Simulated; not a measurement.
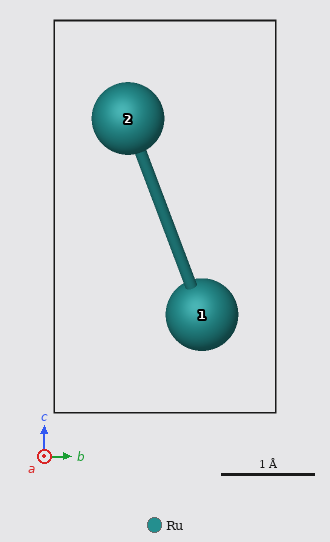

Figure 1. The structure (ball-and-stick view of the cell of the calculation, along the a axis; atoms are numbered from 1 in the order of the input).

**Single-point calculation, with input and output: Ru**

Ru (P6₃/mmc, 2 atoms in the cell), computed with DFT, PBE, plane waves, PAW, no spin polarisation.

The structure derives from a Materials Project entry. Figures and captions count atoms from 1; the log counts them from 0 in places.

## What the program printed
```
Engine: dft, aarch64-unknown-linux-gnu
Pseudopotentials: kind: paw
Pseudopotential: Ru, paw, valence charge 16, recommended cutoff 420 eV (normal), Ru.paw
Functional definition: PBE
  parameter kappa = 0.804
  parameter beta = 0.06672455060314922
  exchange = pbe_x(kappa = kappa, mu = beta*pi^2/3)
  correlation = pbe_c(beta = beta)
Crystal: 2 atoms, lattice volume = 28.308 Å³
Basis set: ecut = 420 eV, 567 PW (Γ), exchange–correlation on 40×40×60 points (8 copies of the dense FFT grid, shifted against one another)
Bands: 20, of which v1, the nominal top of the filled ones, is band 16 counted from 1 (15 counted from 0)
Symmetry: 24 space group operations
Space group: P63/mmc (ITA 194), of the structure as read, at distance tolerance 3.0e-5 Å
k-points: 427 of 6912
Non-local potential: Ru, projectors of the file, l = 0: 3, l = 1: 2, l = 2: 2, l = 3: 1
PAW form: soft (Blöchl's): semilocal exchange-correlation on the pseudo side does not see the compensation charge
PAW one-centre angular grid: Ru, 590 points (default); XC on 64 Gauss nodes
Initial density: superposition of atomic densities (neutral atoms: chi_scale 0, normalization atom), corrected by the library's trained network
Initial wavefunctions: pseudopotential atomic-orbital guess
Functional: x = pbe(κ = 0.804, μ = 0.2195149727645171), c = pbe(β = 0.06672455060314922)
SCF iter   1: F=—  HF=-11757.337602 eV  |F-HF|=—  |Δ(HF+E_count)|=         —  Δρ=6.48e-3  dr2=2.52e-3  ethr=1.77e-3  ⟨swp⟩=5.0  Hψ=33002  notcnv=0
preconditioner: resta → none: no Penn estimate of ε∞ (the spectrum reads as a metal's), so the residual is mixed unfiltered; type scf.mixing.eps_inf to filter at a value of your own  [metal: Δε(μ)=0.007 eV  Ē_g=5.529 eV  σ=0.100 eV  W_gap=0.04  ℏωp=27.9 eV]
SCF iter   2: F=—  HF=-11757.340569 eV  |F-HF|=—  |Δ(HF+E_count)|=   2.97e-3  Δρ=3.37e-3  dr2=6.44e-4  ethr=7.87e-6  ⟨swp⟩=2.0  Hψ=18561  notcnv=0
SCF iter   3: F=—  HF=-11757.341566 eV  |F-HF|=—  |Δ(HF+E_count)|=   9.96e-4  Δρ=7.44e-4  dr2=1.25e-4  ethr=2.01e-6  ⟨swp⟩=2.0  Hψ=12164  notcnv=0
SCF iter   4: F=—  HF=-11757.341528 eV  |F-HF|=—  |Δ(HF+E_count)|=   3.72e-5  Δρ=6.20e-5  dr2=4.01e-7  ethr=3.91e-7  ⟨swp⟩=2.4  Hψ=14963  notcnv=0
SCF iter   5: F=—  HF=-11757.341497 eV  |F-HF|=—  |Δ(HF+E_count)|=   3.12e-5  Δρ=2.27e-5  dr2=3.09e-8  ethr=1.25e-9  ⟨swp⟩=2.1  Hψ=14753  notcnv=0
SCF iter   6: F=-11757.341497 eV  HF=-11757.341497 eV  |F-HF|=2.09e-10  |Δ(HF+E_count)|=   3.42e-8  Δρ=4.12e-6  dr2=1.33e-9  ethr=9.67e-11  ⟨swp⟩=2.7  Hψ=30769  notcnv=0
SCF 1 converged in 6 iterations: F = -11757.341497 eV  dr2 = 1.33e-9
  greatest PAW one-centre occupation: 0.998 electrons in one spin orbital (limit 2), on the Ru atom at site 1 (counted from 0), in its partial waves of l = 0
```

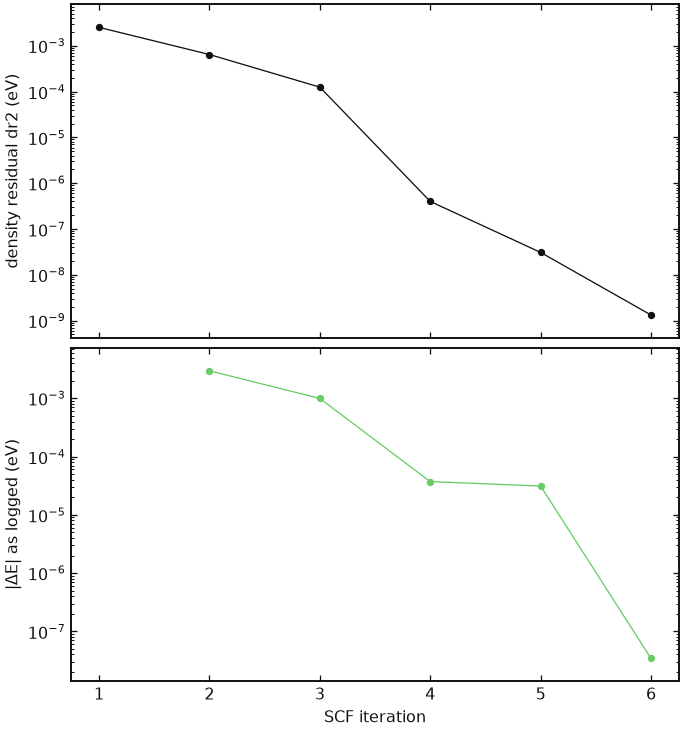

Figure 2. Convergence of the self-consistent field: density residual dr2 and size of the energy change against the SCF iteration. The residual falls at every step.

```
SCF converged after 6 iterations
Free energy (F): -11757.341497 eV
Harris-Foulkes:  -11757.341497 eV  (|F-HF|=2.09e-10)
Internal energy: -11757.332642 eV  (E = F + TS)
E sigma→0 (E₀):  -11757.337070 eV
Entropy (-TS):   -0.008855 eV (-4.427 meV/atom)
Fermi energy:    22.364800 eV
--- Per-component energies (eV) ---
  E_band       = -140.113450
  E_kinetic    = 1025.580849
  E_local      = -2605.495833  (includes V_loc(G=0)·N_el)
  E_nonlocal   = 685.696634
  E_hartree    = 837.130726
  E_xc         = -380.195896
  E_vxc        = -477.232098  (∫ρ·V_xc dr)
  E_paw        = -6921.180512  (= ΣΔE_a)
  E_vpaw       = -442.923455  (= ΣTr[D̂ρ^β])
  E_aug_tail   = -0.000362  (compensation charges beyond the density's cutoff)
  E_ewald      = -4398.868249
  E_smearing   = -0.008855  (= −TS)
  E_closure    = 0.000000  (closes the sum)
  Σ components = -11757.341497   (vs F -11757.341497, Δ=0.00e0)
--- Forces (eV/Å), atoms counted from 1 ---
  atom   1  Ru    -0.00000000     0.00000000     0.00000000
  atom   2  Ru     0.00000000    -0.00000000     0.00000000
  max |Σ_I F_I| component: 9.25e-18 eV/Å
--- Stress (GPa, compression-positive) ---
      -11.144727      -0.000000       0.000000
       -0.000000     -11.144727       0.000000
        0.000000       0.000000      -0.000456
  P = ⅓ Tr σ = -7.4300 GPa (-74.300 kbar)
--- Band table (eV; the first three rows and the last of 427) ---
  k-point 0: bands = ["-50.7126", "-50.5171", "-21.1690", "-20.3504", "-20.3504", "-20.1725", "-20.1725", "-20.0983", "14.6118", "16.4381", "19.8740", "19.8740", "20.3664", "20.5844", "20.5844", "20.7987", "20.7987", "23.4567", "23.4567", "23.9778"]
  k-point 1: bands = ["-50.7093", "-50.5205", "-21.1515", "-20.3474", "-20.3474", "-20.1755", "-20.1755", "-20.1175", "14.6907", "16.4666", "19.8008", "19.8008", "20.3236", "20.5296", "20.5296", "20.9358", "20.9358", "23.4698", "23.4698", "23.6963"]
  k-point 2: bands = ["-50.6997", "-50.5304", "-21.1002", "-20.3385", "-20.3385", "-20.1844", "-20.1844", "-20.1734", "14.9217", "16.5460", "19.6668", "19.6668", "20.2039", "20.3825", "20.3825", "21.2570", "21.2570", "22.9808", "23.4894", "23.4894"]
  k-point 426: bands = ["-50.5282", "-50.5282", "-20.9436", "-20.9436", "-20.6641", "-20.6641", "-20.2690", "-20.2690", "17.9079", "17.9079", "18.4542", "18.4542", "19.7766", "19.7766", "21.2755", "21.2755", "23.4154", "23.4154", "30.2737", "30.2737"]
```

The run was set up as follows.

## Input file
```yaml
crystal:
  lattice:
    - [2.7743966737, 0.0, 0.0]
    - [-1.3871983369, 2.4026979996, 0.0]
    - [0.0, 0.0, 4.2465407764]
  atoms:
    - { symbol: Ru, position: [0.3333333333, 0.6666666667, 0.25] }
    - { symbol: Ru, position: [0.6666666667, 0.3333333333, 0.75] }
basis:
  ecutwfc: 420
kpoints:
  mp_grid: { grid: [24, 24, 12] }
hamiltonian:
  xc: pbe
scf:
  occupations: { method: gaussian, width: 0.1 }
  mixing: { preconditioner: resta }
output:
  forces: true
  eigenvalues: true
  stress: true
```

Run as:
```bash
dft run input.yaml --threads 1 --pin off --max-ram 2560MiB --backend cpu --events-out ev --progress --plain --runs-dir out
```

## Results in brief

```tsv
quantity	value
outcome	converged
space group (tolerance 0.01 Å)	P6₃/mmc (194)
electrons treated	32
free energy	−11757.3415 eV
Fermi energy	22.365 eV
gap on the k-point mesh	none (metallic)
pressure	−7.43 GPa
largest force (length of the vector)	under 0.001 eV/Å
hardware	1 thread of Arm Neoverse V2, 24 GiB of memory available, shared host
wall time	9.3 s
peak memory	0.44 GiB
```

## Notes

Settings chosen away from the usual ones: scf.mixing.preconditioner set to resta.
